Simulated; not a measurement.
# AgI: states at the band edges and the Seebeck coefficient

AgI in the tetragonal space group I4̄m2, with a = 4.491 Å and c = 6.343 Å. The bands were computed in the unnamed code with LDA on 16 × 16 × 16 k-points. Transport follows from them with one relaxation time τ for all states and with bands that stay as they are when carriers are added.

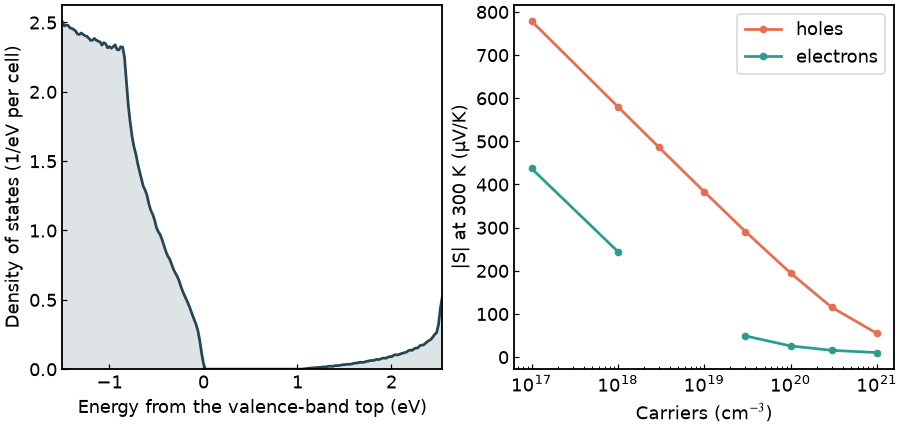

The computed gap is 1.06 eV; gaps from LDA are as a rule too small. Within 0.3 eV of the edges of the gap the cell has 0.13 states below and 0.0034 above, both spins counted. Where an edge holds more states, the same number of carriers leaves the Fermi level further out of the band, so |S| is larger for holes: 195 against 26 µV/K for electrons at 10²⁰ cm⁻³. Points that the mesh of k-points doesn't resolve are missing. Spin–orbit coupling is left out; it would split the bands at the edges, which can change the curves for holes most. Whether AgI takes this structure at room conditions isn't tested here.

Wall times in the study that this comes from, which may hold more runs than are used here (unnamed code, LDA, AgI, 2 atoms, cutoff 420 eV), all on 2 threads of Arm Neoverse V2, shared host:

| run | k-mesh | dense mesh | runs | wall time |
| --- | --- | --- | --- | --- |
| SCF | 6×6×6 | – | 1 | 2.8 s |
| cell relaxation | 8×8×8 | – | 3 | 8.1 to 32 s each |
| SCF, dense-mesh levels and bands, from a saved state | 8×8×8 | 16×16×16 | 1 | 25 s |
| SCF and states at listed k-points, from a saved state | 8×8×8 | – | 1 | 9.5 s |
